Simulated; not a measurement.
# ZrH (P4_2/mmc): bands and what follows from them

Aim: the bands of ZrH (P4_2/mmc) near the Fermi level, with what follows from them: the Fermi surface and transport coefficients.

Method: DFT r²SCAN, scalar-relativistic, plane waves, PAW.

3 further runs of the same task are left out: 3 set aside as unsound or not needed.

## 1. The starting structure

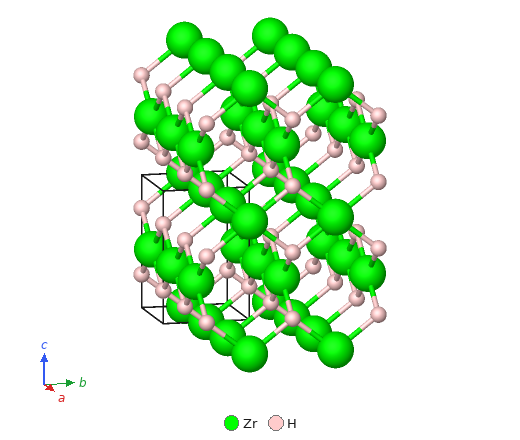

Start, viewed slightly off an axis; zirconium green, hydrogen pink. 3×2×2 cells are drawn. Atoms on the faces are drawn again on the opposite ones.

As a file:

```cif
data_structure
_symmetry_space_group_name_H-M 'P 1'
_symmetry_Int_Tables_number 1
_cell_length_a 3.2428
_cell_length_b 3.2428
_cell_length_c 4.9480
_cell_angle_alpha 90.000
_cell_angle_beta 90.000
_cell_angle_gamma 90.000
_cell_volume 52.03
loop_
_atom_site_label
_atom_site_type_symbol
_atom_site_fract_x
_atom_site_fract_y
_atom_site_fract_z
_atom_site_occupancy
Zr1 Zr 0.00000 0.50000 0.00000 1
Zr2 Zr 0.50000 0.00000 0.50000 1
H1 H 0.00000 0.00000 0.75000 1
H2 H 0.00000 0.00000 0.25000 1
```

The cell is the deposited one, not relaxed. At r²SCAN, an earlier run found 0.92 GPa for this cell of 13.008 Å³/atom (10×10×8 mesh), metallic.

## 2. Bands on a fine mesh, Fermi surface

Input file input.yaml:

```yaml
crystal:
  lattice:
    - [3.2427922448, 0.0, 0.0]
    - [0.0, 3.2427922448, 0.0]
    - [0.0, 0.0, 4.9480008336]
  atoms:
    - { symbol: Zr, position: [0.0, 0.5, 0.0] }
    - { symbol: Zr, position: [0.5, 0.0, 0.5] }
    - { symbol: H, position: [0.0, 0.0, 0.75] }
    - { symbol: H, position: [0.0, 0.0, 0.25] }
basis:
  ecutwfc: 500
  ecutrho_ratio: 4
kpoints:
  mp_grid: { grid: [10, 10, 8] }
hamiltonian:
  xc: r2scan
scf:
  occupations: { method: gaussian, width: 0.05 }
output:
  forces: true
  stress: true
  eigenvalues: true
  eigenstates:
    nscf_kmesh: { grid: [14, 14, 10] }
    de_dk: true
    e_range: [-2.5, 2.5]
  write_density: true
  write_potential: true
  elf: true
  volumetric_format: npy
```

Started as:

```console
dft run input.yaml --threads 4 --pin off --max-ram 9216MiB --backend cpu --events-out ev --progress --plain --runs-dir out
```

Log:

```text
Warning: RAYON_NUM_THREADS=4 ignored (pool sized by the plan → 4); use --threads N
Engine: dft, aarch64-unknown-linux-gnu
Pseudopotentials: kind: paw
Pseudopotential: Zr, paw, valence charge 12, recommended cutoff 500 eV (meta_gga), Zr.paw
Pseudopotential: H, paw, valence charge 1, recommended cutoff 500 eV (meta_gga), H.paw
Functional definition: r2SCAN
  parameter k0 = 0.174
  parameter k1 = 0.065
  parameter a1 = 4.9479
  exchange = r2scan_x(k0 = k0, k1 = k1, a1 = a1)
  correlation = r2scan_c
Crystal: 4 atoms, lattice volume = 52.032 Å³
Basis set: ecut = 500 eV, 1295 PW (Γ), exchange–correlation on 96×96×160 points (64 copies of the dense FFT grid, shifted against one another)
Bands: 17, of which v1, the nominal top of the filled ones, is band 13 counted from 1 (12 counted from 0)
Symmetry: 16 space group operations
Space group: P42/mmc (ITA 131), of the structure as read, at distance tolerance 3.7e-5 Å
k-points: 105 of 800
Non-local potential: Zr, projectors of the file, l = 0: 3, l = 1: 2, l = 2: 2, l = 3: 2
Non-local potential: H, projectors of the file, l = 0: 2, l = 1: 1
PAW form: soft (Blöchl's): semilocal exchange-correlation on the pseudo side does not see the compensation charge
PAW frozen core: Zr, regenerated for the run's functional (the file was generated under x = pbe(κ = 0.804, μ = 0.2195149727645171), c = pbe(β = 0.06672455060314922))
PAW one-centre angular grid: Zr, 590 points (default); XC on 160 Gauss nodes
PAW one-centre angular grid: H, 302 points (default); XC on 160 Gauss nodes
Initial density: superposition of atomic densities (neutral atoms: chi_scale 0, normalization atom), corrected by the library's trained network
Initial wavefunctions: pseudopotential atomic-orbital guess
Functional: x = r2scan, c = r2scan; τ floored in thin density (d = 2e-4 eV/Å³)
SCF iter   1: F=—  HF=-8423.857668 eV  |F-HF|=—  |Δ(HF+E_count)|=         —  Δρ=1.05e-2  dr2=6.01e-2  dr2_τ=2.68e-2  ethr=1.77e-3  ⟨swp⟩=5.1  Hψ=7583  notcnv=0
preconditioner: auto → Kerker (q_TF=auto, 2.430 Å⁻¹)  [metal: Δε(μ)=0.048 eV  Ē_g=5.364 eV  σ=0.050 eV  W_gap=0.48  n_scr=14 (ndim 8)  ℏωp=16.3 eV  f_vac=0.000  D(μ)=1.22/eV (n_scr^D=6)]
SCF iter   2: F=—  HF=-8423.912703 eV  |F-HF|=—  |Δ(HF+E_count)|=   5.50e-2  Δρ=6.89e-3  dr2=2.46e-2  dr2_τ=6.25e-4  ethr=2.31e-4  ⟨swp⟩=2.5  Hψ=4219  notcnv=0  defer=2
SCF iter   3: F=—  HF=-8423.911309 eV  |F-HF|=—  |Δ(HF+E_count)|=   1.39e-3  Δρ=1.33e-3  dr2=7.79e-4  dr2_τ=9.84e-5  ethr=9.47e-5  ⟨swp⟩=2.1  Hψ=3234  notcnv=0  defer=2
SCF iter   4: F=—  HF=-8423.911525 eV  |F-HF|=—  |Δ(HF+E_count)|=   2.16e-4  Δρ=5.84e-4  dr2=2.10e-4  dr2_τ=5.41e-6  ethr=2.99e-6  ⟨swp⟩=2.4  Hψ=2859  notcnv=0  defer=2
SCF iter   5: F=—  HF=-8423.911522 eV  |F-HF|=—  |Δ(HF+E_count)|=   2.71e-6  Δρ=1.56e-4  dr2=1.41e-5  dr2_τ=2.71e-7  ethr=8.08e-7  ⟨swp⟩=2.0  Hψ=2278  notcnv=0  defer=2
SCF iter   6: F=—  HF=-8423.911522 eV  |F-HF|=—  |Δ(HF+E_count)|=   1.95e-7  Δρ=4.17e-5  dr2=7.61e-7  dr2_τ=1.20e-8  ethr=5.44e-8  ⟨swp⟩=2.2  Hψ=2459  notcnv=0  defer=2
SCF iter   7: F=—  HF=-8423.911522 eV  |F-HF|=—  |Δ(HF+E_count)|=   2.77e-7  Δρ=9.09e-6  dr2=3.93e-8  dr2_τ=7.96e-10  ethr=2.93e-9  ⟨swp⟩=2.8  Hψ=2947  notcnv=0  defer=2
SCF iter   8: F=—  HF=-8423.911522 eV  |F-HF|=—  |Δ(HF+E_count)|=   1.36e-8  Δρ=2.38e-6  dr2=2.55e-9  dr2_τ=3.52e-11  ethr=1.51e-10  ⟨swp⟩=2.4  Hψ=2645  notcnv=0  defer=2
SCF iter   9: F=-8423.911522 eV  HF=-8423.911522 eV  |F-HF|=1.46e-11  |Δ(HF+E_count)|=   1.23e-9  Δρ=1.72e-7  dr2=8.86e-12  dr2_τ=1.43e-12  ethr=1.00e-12  ⟨swp⟩=5.0  Hψ=9799  notcnv=0
SCF 1 converged in 9 iterations: F = -8423.911522 eV  dr2 = 8.86e-12
NSCF: frozen V_eff on 216 k-points
SCF converged after 9 iterations
Free energy (F): -8423.911522 eV
Harris-Foulkes:  -8423.911522 eV  (|F-HF|=1.46e-11)
Internal energy: -8423.909543 eV  (E = F + TS)
E sigma→0 (E₀):  -8423.910533 eV
Entropy (-TS):   -0.001979 eV (-0.495 meV/atom)
Fermi energy:    12.864959 eV
--- Per-component energies (eV) ---
  E_band       = -237.721631
  E_kinetic    = 693.803721
  E_local      = -1315.449766  (includes V_loc(G=0)·N_el)
  E_nonlocal   = 160.569171
  E_hartree    = 404.436514
  E_xc         = -330.650088
  E_vxc        = -448.729554  (∫ρ·V_xc dr)
  E_paw        = -5942.608184  (= ΣΔE_a)
  E_vpaw       = -162.686947  (= ΣTr[D̂ρ^β])
  E_aug_tail   = -0.000961  (compensation charges beyond the density's cutoff)
  E_vtau       = 25.899629  (kinetic-family band-sum trace: ∫τ·v_τ [+ j·A + Jᵃ·Aᵃ] dr)
  E_ewald      = -2093.680467
  E_core_change = -0.329483  (= ΣΔE_core)
  E_smearing   = -0.001979  (= −TS)
  E_closure    = 0.000000  (closes the sum)
  Σ components = -8423.911522   (vs F -8423.911522, Δ=0.00e0)
--- Forces (eV/Å), atoms counted from 1 ---
  atom   1  Zr     0.00000000     0.00000000     0.00000000
  atom   2  Zr     0.00000000    -0.00000000    -0.00000000
  atom   3  H     -0.00000000     0.00000000    -0.00000000
  atom   4  H      0.00000000     0.00000000     0.00000000
  max |Σ_I F_I| component: 5.53e-29 eV/Å
--- Stress (GPa, compression-positive) ---
        0.584129       0.000000       0.000000
        0.000000       0.584129      -0.000000
        0.000000      -0.000000       1.607784
  P = ⅓ Tr σ = 0.9253 GPa (9.253 kbar)
--- Band table (eV; the first three rows and the last of 105) ---
  k-point 0: bands = ["-37.8322", "-37.7170", "-15.5113", "-14.9982", "-14.9982", "-14.7813", "-14.7601", "-14.7601", "3.8223", "8.8979", "9.7284", "9.7539", "12.9959", "13.6814", "13.6814", "15.3897", "16.4825"]
  k-point 1: bands = ["-37.8278", "-37.7214", "-15.4856", "-14.9917", "-14.9917", "-14.8115", "-14.7668", "-14.7668", "3.9498", "8.3604", "9.8455", "10.1609", "12.9288", "13.7708", "13.7708", "15.1618", "16.5222"]
  k-point 2: bands = ["-37.8154", "-37.7340", "-15.4117", "-14.9743", "-14.9743", "-14.8963", "-14.7849", "-14.7849", "4.3221", "7.4778", "10.1131", "10.7712", "12.6982", "14.0359", "14.0359", "14.5528", "16.6373"]
  k-point 104: bands = ["-37.6842", "-37.6842", "-15.4463", "-15.4463", "-15.2300", "-15.2300", "-15.0105", "-15.0105", "6.9655", "6.9655", "10.7947", "10.7947", "12.4417", "12.4417", "14.6473", "14.6473", "18.1682"]
--- Fermi surface from the table of eigenstates, both spin states counted (twice the sheets' area in a run without spin) ---
  How far the three rows differ hints at the mesh's error and does not bound it.
  reading                E - E_F (eV)   area (Å⁻²)  resistivity times mean free path along x, y, z (Ω·m²), under one mean free path over the surface
  by tetrahedra                0.0115       21.005  2.1680e-15  2.1680e-15  8.7821e-16
  by the states' slopes  not read: the table lacks a row of a band that the level cuts (widen output.eigenstates.e_range, raise output.eigenstates.top_band)
  on every second point        0.0235       14.630  2.8443e-15  2.8443e-15  1.3652e-15
```

It took 7.1 s on 4 threads of Arm Neoverse V2, shared host; peak memory 0.5 GiB.

In short: volume 13.008 Å³/atom, pressure 0.93 GPa, no gap.

Bands that cross the Fermi level on the 14×14×10 mesh (edges cut at 2.5 eV from it):

```
spin  band  lowest (eV)  highest (eV)
both    12        -2.50          0.06
both    13        -2.03          0.42
both    14        -0.73          2.44
```

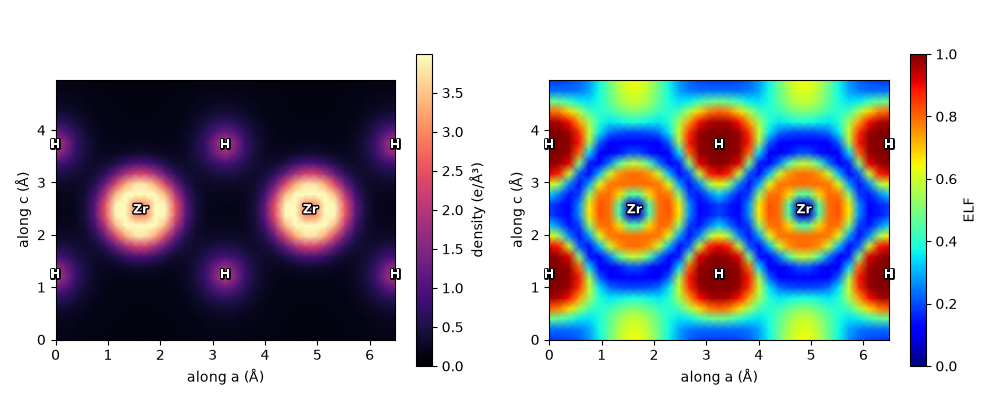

Density (left) and ELF (right) in a lattice plane of the grid's cell (edges 3.24 and 4.95 Å, at 0.000 of the third edge), which holds Zr and H. Only atoms in the plane are labelled. Both are smooth fields of the valence electrons: close to the nuclei they are not physical.

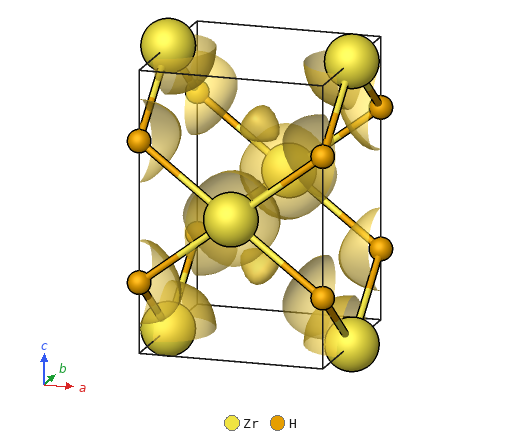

Surface of ELF = 0.68, drawn in one cell.

Outside the cores ELF peaks at 1.00 at H; 0.74 between the atoms, 1.9 Å from Zr.

## 3. States of the whole zone by energy, transport at constant relaxation time

Edit input.yaml of step 2 so:

```diff
@@ -23,9 +23,2 @@
   eigenvalues: true
-  eigenstates:
-    nscf_kmesh: { grid: [14, 14, 10] }
-    de_dk: true
-    e_range: [-2.5, 2.5]
-  write_density: true
-  write_potential: true
-  elf: true
-  volumetric_format: npy
+  states_by_energy: { minimum_broadening: 0.05 }
```

Started as:

```console
dft run input.yaml --threads 4 --pin off --max-ram 9216MiB --backend cpu --events-out ev --progress --plain --runs-dir out
```

Log:

```text
Warning: RAYON_NUM_THREADS=4 ignored (pool sized by the plan → 4); use --threads N
[... 10 set-up lines as earlier in the session ...]
Crystal: 4 atoms, lattice volume = 52.032 Å³
Basis set: ecut = 500 eV, 1295 PW (Γ), exchange–correlation on 96×96×160 points (64 copies of the dense FFT grid, shifted against one another)
Bands: 17, of which v1, the nominal top of the filled ones, is band 13 counted from 1 (12 counted from 0)
[... 2 set-up lines as earlier in the session ...]
k-points: 105 of 800
[... 9 set-up lines as earlier in the session ...]
SCF iter   1: F=—  HF=-8423.857668 eV  |F-HF|=—  |Δ(HF+E_count)|=         —  Δρ=1.05e-2  dr2=6.01e-2  dr2_τ=2.68e-2  ethr=1.77e-3  ⟨swp⟩=5.1  Hψ=7583  notcnv=0
preconditioner: auto → Kerker (q_TF=auto, 2.430 Å⁻¹)  [metal: Δε(μ)=0.048 eV  Ē_g=5.364 eV  σ=0.050 eV  W_gap=0.48  n_scr=14 (ndim 8)  ℏωp=16.3 eV  f_vac=0.000  D(μ)=1.22/eV (n_scr^D=6)]
SCF iter   2: F=—  HF=-8423.912703 eV  |F-HF|=—  |Δ(HF+E_count)|=   5.50e-2  Δρ=6.89e-3  dr2=2.46e-2  dr2_τ=6.25e-4  ethr=2.31e-4  ⟨swp⟩=2.5  Hψ=4219  notcnv=0  defer=2
SCF iter   3: F=—  HF=-8423.911309 eV  |F-HF|=—  |Δ(HF+E_count)|=   1.39e-3  Δρ=1.33e-3  dr2=7.79e-4  dr2_τ=9.84e-5  ethr=9.47e-5  ⟨swp⟩=2.1  Hψ=3234  notcnv=0  defer=2
SCF iter   4: F=—  HF=-8423.911525 eV  |F-HF|=—  |Δ(HF+E_count)|=   2.16e-4  Δρ=5.84e-4  dr2=2.10e-4  dr2_τ=5.41e-6  ethr=2.99e-6  ⟨swp⟩=2.4  Hψ=2859  notcnv=0  defer=2
SCF iter   5: F=—  HF=-8423.911522 eV  |F-HF|=—  |Δ(HF+E_count)|=   2.71e-6  Δρ=1.56e-4  dr2=1.41e-5  dr2_τ=2.71e-7  ethr=8.08e-7  ⟨swp⟩=2.0  Hψ=2278  notcnv=0  defer=2
SCF iter   6: F=—  HF=-8423.911522 eV  |F-HF|=—  |Δ(HF+E_count)|=   2.80e-7  Δρ=4.17e-5  dr2=7.61e-7  dr2_τ=1.20e-8  ethr=5.44e-8  ⟨swp⟩=2.2  Hψ=2460  notcnv=0  defer=2
SCF iter   7: F=-8423.911522 eV  HF=-8423.911522 eV  |F-HF|=9.21e-9  |Δ(HF+E_count)|=   1.99e-7  Δρ=9.07e-6  dr2=3.91e-8  dr2_τ=7.98e-10  ethr=3.85e-10  ⟨swp⟩=5.1  Hψ=7822  notcnv=0
SCF 1 converged in 7 iterations: F = -8423.911522 eV  dr2 = 3.91e-8
NSCF: frozen V_eff on 8 k-points
SCF converged after 7 iterations
Free energy (F): -8423.911522 eV
Harris-Foulkes:  -8423.911522 eV  (|F-HF|=9.21e-9)
Internal energy: -8423.909544 eV  (E = F + TS)
E sigma→0 (E₀):  -8423.910533 eV
Entropy (-TS):   -0.001978 eV (-0.495 meV/atom)
Fermi energy:    12.864992 eV
--- Per-component energies (eV) ---
  E_band       = -237.721676
  E_kinetic    = 693.804014
  E_local      = -1315.450593  (includes V_loc(G=0)·N_el)
  E_nonlocal   = 160.569336
  E_hartree    = 404.437006
  E_xc         = -330.650128
  E_vxc        = -448.729581  (∫ρ·V_xc dr)
  E_paw        = -5942.608270  (= ΣΔE_a)
  E_vpaw       = -162.686914  (= ΣTr[D̂ρ^β])
  E_aug_tail   = -0.000961  (compensation charges beyond the density's cutoff)
  E_vtau       = 25.899617  (kinetic-family band-sum trace: ∫τ·v_τ [+ j·A + Jᵃ·Aᵃ] dr)
  E_ewald      = -2093.680467
  E_core_change = -0.329483  (= ΣΔE_core)
  E_smearing   = -0.001978  (= −TS)
  E_closure    = -0.000000  (closes the sum)
  Σ components = -8423.911522   (vs F -8423.911522, Δ=0.00e0)
--- Forces (eV/Å), atoms counted from 1 ---
  atom   1  Zr     0.00000000     0.00000000     0.00000000
  atom   2  Zr     0.00000000    -0.00000000    -0.00000000
  atom   3  H     -0.00000000     0.00000000    -0.00000000
  atom   4  H      0.00000000     0.00000000     0.00000000
  max |Σ_I F_I| component: 5.05e-29 eV/Å
--- Stress (GPa, compression-positive) ---
        0.583470       0.000000       0.000000
        0.000000       0.583470      -0.000000
        0.000000      -0.000000       1.607275
  P = ⅓ Tr σ = 0.9247 GPa (9.247 kbar)
--- Band table (eV; the first three rows and the last of 105) ---
  k-point 0: bands = ["-37.8322", "-37.7170", "-15.5113", "-14.9982", "-14.9982", "-14.7813", "-14.7601", "-14.7601", "3.8223", "8.8979", "9.7284", "9.7539", "12.9959", "13.6814", "13.6814", "15.3897", "16.4825"]
  k-point 1: bands = ["-37.8278", "-37.7215", "-15.4856", "-14.9918", "-14.9918", "-14.8115", "-14.7668", "-14.7668", "3.9498", "8.3604", "9.8456", "10.1609", "12.9288", "13.7709", "13.7709", "15.1618", "16.5222"]
  k-point 2: bands = ["-37.8154", "-37.7340", "-15.4117", "-14.9743", "-14.9743", "-14.8963", "-14.7849", "-14.7849", "4.3222", "7.4778", "10.1131", "10.7712", "12.6982", "14.0359", "14.0359", "14.5528", "16.6373"]
  k-point 104: bands = ["-37.6842", "-37.6842", "-15.4463", "-15.4463", "-15.2300", "-15.2300", "-15.0105", "-15.0105", "6.9655", "6.9655", "10.7947", "10.7947", "12.4418", "12.4418", "14.6473", "14.6473", "18.1682"]
```

It took 37 s on 4 threads of Arm Neoverse V2, shared host; peak memory 0.72 GiB.

Result: volume 13.008 Å³/atom, pressure 0.92 GPa, no gap.

A script then sums the file of states by energy over Fermi windows, for rigid-band transport at a constant relaxation time τ. Negative carriers are holes, and the chemical potential counts from the run's Fermi level:

| T (K) | electrons added (10¹⁹ cm⁻³) | chemical potential (eV) | σ/τ xx (10²⁰/Ω m s) | Seebeck xx (μV/K) | Seebeck zz (μV/K) | Lorenz xx (10⁻⁸ V²/K²) |
| --- | --- | --- | --- | --- | --- | --- |
| 600 | 0 | 0.010 | 2.18 | 6 | -12 | 2.53 |
| 600 | 1 | 0.010 | 2.18 | 6 | -12 | 2.53 |
| 600 | -1 | 0.010 | 2.18 | 6 | -12 | 2.53 |
| 600 | 10 | 0.013 | 2.18 | 6 | -12 | 2.54 |
| 600 | -10 | 0.007 | 2.18 | 7 | -12 | 2.53 |
| 600 | 100 | 0.039 | 2.16 | 5 | -12 | 2.54 |
| 600 | -100 | -0.020 | 2.21 | 7 | -11 | 2.53 |
| 900 | 0 | 0.010 | 2.21 | 9 | -14 | 2.63 |
| 900 | 1 | 0.010 | 2.21 | 9 | -14 | 2.63 |
| 900 | -1 | 0.009 | 2.21 | 9 | -14 | 2.63 |
| 900 | 10 | 0.012 | 2.21 | 9 | -14 | 2.63 |
| 900 | -10 | 0.007 | 2.22 | 9 | -14 | 2.63 |
| 900 | 100 | 0.038 | 2.19 | 7 | -14 | 2.64 |
| 900 | -100 | -0.019 | 2.24 | 10 | -14 | 2.62 |

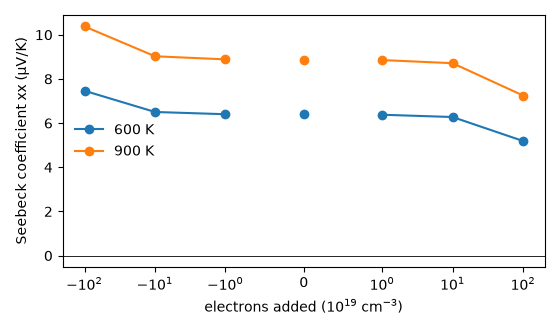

Seebeck coefficient against doping.

## 4. Outcome

```
                               quantity                                             value
       Fermi-surface area, spins summed                                         21.00 Å⁻²
resistivity × mean free path, xx and zz                           2.17, 0.88 × 10⁻¹⁵ Ω m²
                  largest S²σ/τ along x  at 900 K with 100 × 10¹⁹ cm⁻³ holes, S = 10 μV/K
```

**Reading.** On the fine mesh the Fermi surface has sheets from 3 bands. The area isn't converged in the mesh. Among the cases computed, S²σ/τ along x is largest at 900 K for hole doping of 100 × 10¹⁹ cm⁻³. That is the edge of the range tried, not a located peak.
